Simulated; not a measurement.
# CH₅NZn: single points with varied inputs, part 2 of 2

Gaussian basis; the settings change from run to run. The steps go on from the part before.

### Step 9. B3LYP/def2-SVPD

Options: a point charge of 0.50 e beside it, D4 dispersion.

The input, in.yaml:

```yaml
crystal:
  periodic: [false, false, false]
  atoms:
    - {symbol: C, position_ang: [-0.678650, 0.810389, -0.194809]}
    - {symbol: N, position_ang: [0.576159, 0.130629, 0.023867]}
    - {symbol: Zn, position_ang: [0.860858, -1.631806, 0.318249]}
    - {symbol: H, position_ang: [-0.728137, 1.307280, -1.173752]}
    - {symbol: H, position_ang: [-1.510730, 0.101885, -0.164130]}
    - {symbol: H, position_ang: [-0.889048, 1.571938, 0.569046]}
    - {symbol: H, position_ang: [1.357723, 0.765697, -0.000265]}
    - {symbol: H, position_ang: [1.103924, -3.113010, 0.565993]}
basis:
  gaussian: {orbitals: def2-SVPD, point_charges: [{charge: 0.50, position_ang: [6.292, 0.622, 0.607]}]}
hamiltonian: {xc: {name: B3LYP}, dispersion: d4}
```

Launch:

```
dft run in.yaml --threads 2 --pin off --events-out ev --progress --plain --max-ram 4352MiB
```

Standard output:

```text
Functional definition: B3LYP
  name "B3LYP"
  cite "Stephens, Devlin, Chabalowski & Frisch, J. Phys. Chem. 98, 11623 (1994) doi:10.1021/j100096a001"
  cite "Becke, Phys. Rev. A 38, 3098 (1988) doi:10.1103/PhysRevA.38.3098"
  cite "Lee, Yang & Parr, Phys. Rev. B 37, 785 (1988) doi:10.1103/PhysRevB.37.785"
  cite "Vosko, Wilk & Nusair, Can. J. Phys. 58, 1200 (1980) doi:10.1139/p80-159"
  parameter a0 = 0.2
  parameter ax = 0.72
  parameter ac = 0.81
  exchange = (1 - a0 - ax)*slater_x + ax*b88_x + a0*exact_x
  correlation = (1 - ac)*vwn_rpa_c + ac*lyp_c
1082 factors; their error is unknown
mean field evaluation 1: about -51011.1579 eV, gradient 7.0e1 eV
mean field evaluation 2: about -50966.6476 eV, gradient 1.4e2 eV
mean field evaluation 4: about -51020.5690 eV, gradient 1.3e1 eV
mean field evaluation 8: about -51020.8021 eV, gradient 1.7e-1 eV
mean field evaluation 16: about -51020.9072 eV, gradient 2.0e-5 eV
mean field -51020.90715381 eV, -1874.9837546895 hartree, gradient 2.0e-5 eV, S^2 0.000000; 0 other end points of the search recorded, 0 dependent functions left out
reference -51020.90741588 eV, -1874.9837643204 hartree; 24, 24 occupied and 90, 90 virtual orbitals, 1082 factors
Total energy: -51021.09200258 eV, -1874.9905477565 hartree
```

It took 0.9 s on 2 threads of INTEL XEON PLATINUM 8581C at 2.30GHz, shared host.

### Step 10. wB97M-V/STO-3G

Set apart from the defaults: charge -1, multiplicity 2, relativity set to none.

Changes to in.yaml since step 9:

```diff
@@ -12,3 +12,6 @@
 basis:
-  gaussian: {orbitals: def2-SVPD, point_charges: [{charge: 0.50, position_ang: [6.292, 0.622, 0.607]}]}
-hamiltonian: {xc: {name: B3LYP}, dispersion: d4}
+  gaussian: {orbitals: STO-3G}
+total_charge: -1
+magnetization: {spin_polarized: true, initial_magnetization: 1}
+hamiltonian: {xc: {name: wB97M-V}, pseudopotentials: {relativity: none}}
+output: {forces: true}
```

The command is unchanged.

Standard output:

```text
Functional definition: wB97M-V
  name "wB97M-V"
  cite "Mardirossian & Head-Gordon, J. Chem. Phys. 144, 214110 (2016) doi:10.1063/1.4952647"
  cite "Becke, J. Chem. Phys. 107, 8554 (1997) doi:10.1063/1.475007"
  cite "Vydrov & Van Voorhis, J. Chem. Phys. 133, 244103 (2010) doi:10.1063/1.3521275"
  # Of w^i u^j: cxij and so on, Table III.
  parameter omega = 0.3/bohr
  parameter cx = 0.15
  parameter cx01 = 1.007
  parameter cx10 = 0.259
  parameter css00 = 0.443
  parameter css04 = -1.437
  parameter css10 = -4.535
  parameter css20 = -3.390
  parameter css43 = 4.278
  parameter cos00 = 1.000
  parameter cos10 = 1.358
  parameter cos20 = 2.924
  parameter cos21 = -8.812
  parameter cos60 = -1.390
  parameter cos61 = 9.142
  parameter b = 6.0
  parameter c = 0.01
  gx(w, u) = 1 - cx + cx01*u + cx10*w
  gss(w, u) = css00 + css04*u^4 + css10*w + css20*w^2 + css43*w^4*u^3
  gos(w, u) = cos00 + cos10*w + (cos20 + cos21*u)*w^2 + (cos60 + cos61*u)*w^6
  exchange = spin_sum(e_x_unif_sr(omega)*gx(b97_w, b97_u_x)) + cx*exact_x_sr(omega) + exact_x_lr(omega)
  correlation = spin_sum(e_c_pw_mod_same_spin*gss(b97_w, b97_u_same))
      + integral(e_c_pw_mod_opposite_spin*gos(b97_w_opposite, b97_u_opposite)) + vv10(b, c)
372 factors; integrals over basis functions are off by at most 6.2e-4 eV
140 factors; integrals over basis functions are off by at most 1.8e-6 eV
mean field evaluation 1: about -49508.6115 eV, gradient 1.8e2 eV
mean field evaluation 2: about -49952.1857 eV, gradient 9.7e1 eV
mean field evaluation 4: about -49630.5197 eV, gradient 2.1e2 eV
mean field evaluation 8: about -50004.1822 eV, gradient 1.4e2 eV
mean field evaluation 16: about -50427.3083 eV, gradient 1.3e0 eV
mean field evaluation 32: about -50427.0364 eV, gradient 7.5e-6 eV
mean field evaluation 64: about -50427.2012 eV, gradient 1.4e0 eV
mean field evaluation 96: about -50427.0364 eV, gradient 6.0e-3 eV
mean field evaluation 128: about -50427.2477 eV, gradient 7.8e-3 eV
mean field evaluation 160: about -50427.0319 eV, gradient 2.1e-1 eV
mean field -50427.24778586 eV, -1853.1671753143 hartree, gradient 6.0e-12 eV, S^2 1.939983; 16 other end points of the search recorded, 0 dependent functions left out
the calculation of the forces begins
reference -50427.24781286 eV, -1853.1671763064 hartree; 25, 24 occupied and 8, 9 virtual orbitals, 372 factors
Total energy: -50427.24781286 eV, -1853.1671763064 hartree
Atom 0 at    -0.678650     0.810389    -0.194809 Å, force     0.341217    -0.062098     0.038467 eV/Å
Atom 1 at     0.576159     0.130629     0.023867 Å, force    -0.108986    -4.597583     0.688962 eV/Å
Atom 2 at     0.860858    -1.631806     0.318249 Å, force     0.023458    -0.523731     0.082119 eV/Å
Atom 3 at    -0.728137     1.307280    -1.173752 Å, force    -0.286052     0.542305    -0.519214 eV/Å
Atom 4 at    -1.510730     0.101885    -0.164130 Å, force    -0.142854    -0.329453     0.037431 eV/Å
Atom 5 at    -0.889048     1.571938     0.569046 Å, force    -0.358202     0.661700     0.277726 eV/Å
Atom 6 at     1.357723     0.765697    -0.000265 Å, force     1.014665     1.340143    -0.109316 eV/Å
Atom 7 at     1.103924    -3.113010     0.565993 Å, force    -0.483248     2.968717    -0.496175 eV/Å
Dipole moment:    -0.183623     0.553684    -0.100950 e Å
```

Run time: 79 s. Hardware: 2 threads of INTEL XEON PLATINUM 8581C at 2.30GHz, shared host; peak memory 0.3 GiB.

Largest force 4.650 eV/Å, ⟨S²⟩ 1.940. The spin excess of 1.19 shows a contaminated determinant.

### Step 11. The runs in one table

| level | charge | multiplicity | geometry | functions | energy (eV) | time |
| --- | --- | --- | --- | --- | --- | --- |
| B97M-V/cc-pVTZ | 0 | 1 | shaken | 198 | -51019.911 | 9.5 s |
| HSE06/def2-SVPD | 1 | 2 | shaken, point charge | 114 | -50995.744 | 11 s |
| B97/6-31G | 0 | 1 | relaxed | 57 | -51014.839 | 1.4 s |
| BHLYP/6-31G | 1 | 2 | relaxed | 57 | -51007.787 | 1.3 s |
| revPBE0/def2-mTZVPP | 0 | 3 | scaled | 101 | -51018.388 | 6 s |
| revPBE0/6-31G | 0 | 1 | relaxed | 57 | -51013.627 | 0.8 s |
| r2SCAN0/STO-3G | 0 | 1 | relaxed | 33 | -50431.860 | 19 s |
| B3LYP/def2-SVPD | 0 | 1 | relaxed, point charge | 114 | -51021.092 | 0.9 s |
| wB97M-V/STO-3G | -1 | 2 | relaxed | 33 | -50427.248 | 79 s |

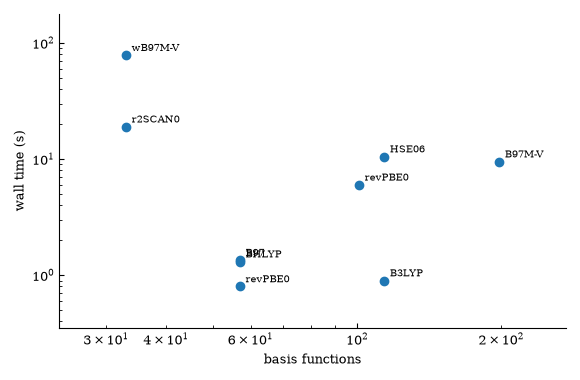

Wall time against the number of basis functions (shared host).

### Step 12. Outcome

What follows sums up all 2 parts.

| quantity | value |
| --- | --- |
| runs | 9 |
| quickest | revPBE0/6-31G, 0.8 s |
| slowest | wB97M-V/STO-3G, 79 s |
| spread of total energies, same state and geometry | 583.0 eV |

wB97M-V/STO-3G took 98 times as long as revPBE0/6-31G. The jobs differ in tasks and options as well as level. The totals spread over 583 eV; they can't be compared across methods or bases. At the PBE0-D4/def2-TZVP geometry and in the same state, runs without warnings or point charges leave forces up to 0.85 eV/Å (revPBE0/6-31G), against 3.9 eV/Å where the atoms were moved.

Hardware used for the timed runs behind this: 2 threads of Intel Xeon Platinum 8581C. The machines were shared, and the program was a development build.
